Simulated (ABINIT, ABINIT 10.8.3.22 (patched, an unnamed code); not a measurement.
**SrCl2 (Fm-3m): G0W0 with ABINIT, start to end**

Aim: the G0W0 gap of SrCl2 (Fm-3m) on PBE, step by step.

Program: ABINIT 10.8.3.22 (patched build). Level of theory: PBE and many-body steps on it, plane waves. Results are calculated unless marked as measured.

### Step 1. The structure

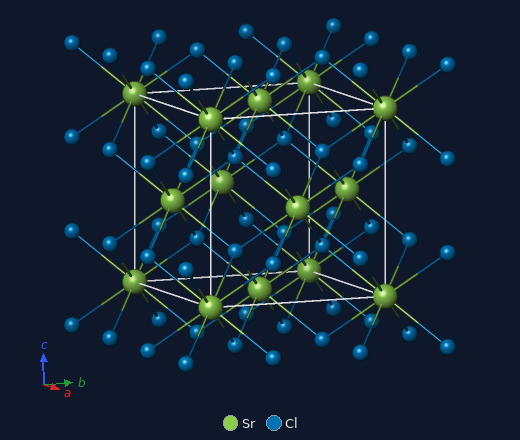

The starting structure, seen slightly off an axis (strontium green, chlorine blue). This picture shows the conventional cell, with its axes. Some periodic images of atoms are drawn too.

The cell and positions come from the Crystallography Open Database and are kept as given unless a step says otherwise.

### Step 2. Ground state

This step: ABINIT 10.8.3.22 (patched build); DFT, PBE, plane waves, norm-conserving pseudopotentials.

The ground-state density comes first.

Input file run.abi:

```
acell 3*1.0 Angstrom
rprim 
  -0.000000000000 3.488350000000 3.488350000000
  3.488350000000 0.000000000000 3.488350000000
  3.488350000000 3.488350000000 -0.000000000000
ntypat 2
znucl 38 17
natom 3
typat 1 2 2
xred 
  0.000000000000 0.000000000000 0.000000000000
  0.250000000000 0.250000000000 0.250000000000
  0.750000000000 0.750000000000 0.750000000000
pp_dirpath "pseudos"
pseudos "Sr.upf, Cl.upf"
ecut 28
ngkpt 6 6 6
nshiftk 1
shiftk 0 0 0
kptopt 1
chksymbreak 0
nband 17
occopt 1
tolvrs 1e-10
nstep 60
prtwf 0
optforces 0
optstress 0
indata_prefix "in"
outdata_prefix "out"
tmpdata_prefix "tmp"
```

On the command line:

```sh
> abinit run.abi > log
```

Numbers of over 12 decimals in the logs are rounded to 6 here.

Log:

```text
.Version 10.8.3.22 of ABINIT. v10.8.2 released Aug 2026.

 Symmetries : space group Fm -3 m (#225); Bravais cF (face-center cubic)
================================================================================
 Values of the parameters that define the memory need of the present run
     intxc =       0    ionmov =       0      iscf =       7    lmnmax =       6
     lnmax =       6     mgfft =      48  mpssoang =       3    mqgrid =    3001
     natom =       3  nloc_mem =       1    nspden =       1   nspinor =       1
    nsppol =       1      nsym =      48    n1xccc =    2501    ntypat =       2
    occopt =       1   xclevel =       2
-    mband =          17        mffmem =           1         mkmem =          16
       mpw =        4087          nfft =      110592          nkpt =          16
================================================================================
  Rough estimation (10% accuracy) of disk space for files :
================================================================================

--------------------------------------------------------------------------------
------------- Echo of variables that govern the present computation ------------
--------------------------------------------------------------------------------
 -outvars: echo values of preprocessed input variables --------
            acell      1.8897261259E+00  1.8897261259E+00  1.8897261259E+00 Bohr

      chksymbreak           0
             ecut      2.80000000E+01 Hartree
-          fftalg         112

              ixc     -101130
              kpt      0.00000000E+00  0.00000000E+00  0.00000000E+00
                       1.66666667E-01  0.00000000E+00  0.00000000E+00
                       3.33333333E-01  0.00000000E+00  0.00000000E+00
                       5.00000000E-01  0.00000000E+00  0.00000000E+00
                       1.66666667E-01  1.66666667E-01  0.00000000E+00
                       3.33333333E-01  1.66666667E-01  0.00000000E+00
                       5.00000000E-01  1.66666667E-01  0.00000000E+00
                      -3.33333333E-01  1.66666667E-01  0.00000000E+00
                      -1.66666667E-01  1.66666667E-01  0.00000000E+00
   [... 5 further rows ...]
                      -3.33333333E-01  3.33333333E-01  1.66666667E-01
                      -3.33333333E-01  5.00000000E-01  1.66666667E-01
         kptrlatt        6    0    0      0    6    0      0    0    6
          kptrlen      5.59351966E+01
P           mkmem          16
            natom           3
            nband          17
            ngfft          48      48      48
             nkpt          16
            nstep          60
             nsym          48
           ntypat           2
              occ      2.000000  2.000000  2.000000  2.000000  2.000000  2.000000
                       2.000000  2.000000  2.000000  2.000000  2.000000  2.000000
                       0.000000  0.000000  0.000000  0.000000  0.000000
        optforces           0
        optstress           0
            prtwf           0
            rprim     -0.0000000000E+00  3.4883500000E+00  3.4883500000E+00
[...]
spgroup         225

           tolvrs      1.00000000E-10

             xred      0.0000000000E+00  0.0000000000E+00  0.0000000000E+00
[...]
znucl       38.00000   17.00000

================================================================================

 chkinp: Checking input parameters for consistency.

================================================================================
== DATASET  1 ==================================================================
-   mpi_nproc: 1, omp_nthreads: -1 (-1 if OMP is not activated)

--- !DatasetInfo
iteration_state: {dtset: 1, }
dimensions: {natom: 3, nkpt: 16, mband: 17, nsppol: 1, nspinor: 1, nspden: 1, mpw: 4087, }
cutoff_energies: {ecut:  28.0, pawecutdg:  -1.0, }
electrons: {nelect:   2.40000000E+01, charge:   0.00000000E+00, occopt:   1.00000000E+00, tsmear:   1.00000000E-02, }

 Real(R)+Recip(G) space primitive vectors, cartesian coordinates (Bohr,Bohr^-1):
 R(1)=  0.0000000  6.5920261  6.5920261  G(1)= -0.0758492  0.0758492  0.0758492
 R(2)=  6.5920261  0.0000000  6.5920261  G(2)=  0.0758492 -0.0758492  0.0758492
 R(3)=  6.5920261  6.5920261  0.0000000  G(3)=  0.0758492  0.0758492 -0.0758492
 Unit cell volume ucvol=  5.7291047E+02 bohr^3
 Angles (23,13,12)=  6.00000000E+01  6.00000000E+01  6.00000000E+01 degrees

 getcut: wavevector=  0.0000  0.0000  0.0000  ngfft=  48  48  48
         ecut(hartree)=     28.000   => boxcut(ratio)=   2.16154

--- Pseudopotential description ------------------------------------------------
- Sr Generated using ONCVPSP code by D. R. Hamann
- 38.00000  10.00000  171031                  znucl, zion, pspdat
12 -101130 2 -1 1834                          pspcod,pspxc,lmax,lloc,mmax
     nproj     2     2     2
  pspatm : epsatm=   12.84204793
         --- l  ekb(1:nproj) -->
[...]
pspatm: atomic psp has been read  and splines computed

- Cl Generated using ONCVPSP code by D. R. Hamann
- 17.00000   7.00000  171031                  znucl, zion, pspdat
12 -101130 2 -1 1028                          pspcod,pspxc,lmax,lloc,mmax
     nproj     2     2     2
  pspatm : epsatm=    9.12776517
         --- l  ekb(1:nproj) -->
[...]
pspatm: atomic psp has been read  and splines computed

   7.46341878E+02                                ecore*ucvol(ha*bohr**3)
--------------------------------------------------------------------------------

_setup2: Arith. and geom. avg. npw (full set) are    4056.921    4056.900

================================================================================

--- !BeginCycle
iteration_state: {dtset: 1, }
solver: {iscf: 7, nstep: 60, nline: 4, wfoptalg: 0, }
tolerances: {tolvrs: 1.00E-10, }

     iter   Etot(hartree)      deltaE(h)  residm     vres2
 ETOT  1  -67.274732836100    -6.727E+01 3.901E-02 1.042E+02
 ETOT  2  -67.304465238044    -2.973E-02 5.773E-03 1.264E+01
 ETOT  3  -67.306500165254    -2.035E-03 2.280E-03 5.185E-01
 ETOT  4  -67.306519931808    -1.977E-05 1.361E-03 6.038E-02
 ETOT  5  -67.306521191953    -1.260E-06 3.411E-03 4.551E-03
 ETOT  6  -67.306521315693    -1.237E-07 5.230E-04 1.119E-04
 ETOT  7  -67.306521320029    -4.336E-09 4.380E-04 7.238E-07
 ETOT  8  -67.306521320072    -4.263E-11 1.900E-04 1.666E-08
 ETOT  9  -67.306521320069     2.586E-12 8.692E-05 1.686E-10
 ETOT 10  -67.306521320070    -1.251E-12 6.303E-05 1.799E-12

 At SCF step   10       vres2   =  1.80E-12 < tolvrs=  1.00E-10 =>converged.

--- !ResultsGS
iteration_state: {dtset: 1, }
comment   : Summary of ground state results
lattice_vectors:
- [ -0.0000000,   6.5920261,   6.5920261, ]
- [  6.5920261,   0.0000000,   6.5920261, ]
- [  6.5920261,   6.5920261,  -0.0000000, ]
lattice_lengths: [   9.32253,    9.32253,    9.32253, ]
lattice_angles: [ 60.000,  60.000,  60.000, ] # degrees, (23, 13, 12)
lattice_volume:   5.7291047E+02
convergence: {deltae: -1.251E-12, res2:  1.799E-12, residm:  6.303E-05, diffor:  0.000E+00, }
etotal    :  -6.73065213E+01
entropy   :   0.00000000E+00
fermie    :   6.12810147E-02
cartesian_stress_tensor: null
pressure_GPa: null
xred      :
- [  0.0000E+00,   0.0000E+00,   0.0000E+00, Sr]
- [  2.5000E-01,   2.5000E-01,   2.5000E-01, Cl]
- [  7.5000E-01,   7.5000E-01,   7.5000E-01, Cl]
cartesian_forces: null
force_length_stats: {min: null, max: null, mean: null, }

 Integrated electronic density in atomic spheres:
 ------------------------------------------------
 Atom  Sphere_radius  Integrated_density
[...]
2        2.00000          5.12424954
    3        2.00000          5.12424954
================================================================================

 ----iterations are completed or convergence reached----

 Mean square residual over all n,k,spin=   59.474E-08; max=  63.027E-06
 reduced coordinates (array xred) for    3 atoms
       0.000000000000      0.000000000000      0.000000000000
       0.250000000000      0.250000000000      0.250000000000
       0.750000000000      0.750000000000      0.750000000000
 rms dE/dt=  0.0000E+00; max dE/dt=  0.0000E+00; dE/dt below (all hartree)
    1       0.000000000000      0.000000000000      0.000000000000
    2       0.000000000000      0.000000000000      0.000000000000
    3       0.000000000000      0.000000000000      0.000000000000

 cartesian coordinates (angstrom) at end:
    1      0.000000     0.000000     0.000000
    2      1.744175     1.744175     1.744175
    3      5.232525     5.232525     5.232525
 length scales=  1.889726125908  1.889726125908  1.889726125908 bohr
              =  1.000000000000  1.000000000000  1.000000000000 angstroms
 prteigrs : about to open file out_EIG
 Fermi (or HOMO) energy (hartree) =   0.06128   Average Vxc (hartree)=  -0.31029
 Eigenvalues (hartree) for nkpt=  16  k points:
 kpt#   1, nband= 17, wtk=  0.00463, kpt=  0.0000  0.0000  0.0000 (reduced coord)
  -1.14545   -0.48351   -0.48351   -0.48351   -0.42746   -0.39632   -0.01649   -0.01649
  -0.01649    0.04900    0.04900    0.04900    0.25763    0.28575    0.28575    0.39110
   0.39111
 prteigrs : prtvol=0 or 1, do not print more k-points.

--- !EnergyTerms
iteration_state     : {dtset: 1, }
comment             : Components of total free energy in Hartree
kinetic             :  2.03871203322830E+01
hartree             :  1.16834237510161E+01
xc                  : -1.74262113319001E+01
Ewald energy        : -4.69938437862011E+01
psp_core            :  1.30271992188222E+00
local_psp           : -4.57380997932165E+01
non_local_psp       :  9.47836958606615E+00
total_energy        : -6.73065213200702E+01
total_energy_eV     : -1.83150374851379E+03
band_energy         : -6.66586340283661E+00

== END DATASET(S) ==============================================================
================================================================================

 -outvars: echo values of variables after computation  --------
           etotal     -6.7306521320E+01
            nband          17
             nkpt          16
          spgroup         225
 [... the other variables as echoed above ...]

 Calculation completed.
```

Elapsed: 33 s, on 1 MPI rank of Intel Xeon Platinum 8559C (Emerald Rapids), shared host; peak memory 0.1 GiB.

Numbers from this step:

- total energy: -1831.5037 eV
- gap: 5.343 eV
- k of the valence top: 0.5, 0.5, 0
- k of the conduction bottom: 0, 0, 0
- least direct gap: 5.512 eV

The gap is indirect, with the least direct gap 0.17 eV higher.

(Continued in part 2 of 3.)

[Paths, hosts, dates, memory and timing lines, banners, echoed tables and standing remarks are left out of the program output.]

[Logs are printed without paths, hosts, clocks, repeated set-up lines and the standing remarks that a program may print on its own settings, such as how far it seeks lower states.]

[Runs of the session that timed out or met a known fault of the program may be left out.]

[Hosts, paths, dates, database ids (printed as entryN), source tags and the programs' standing remarks are cut or masked in the printed files.]

[G0W0 gaps are taken among the corrected bands and points alone; a level outside them can change the order at an edge.]

[Where the unnamed code stands beside ABINIT at settings called matched, ABINIT's density can come from a denser mesh and the files from another edition; pairs whose starting gaps differed by over 0.03 eV were left out, so agreement reads better than it is.]
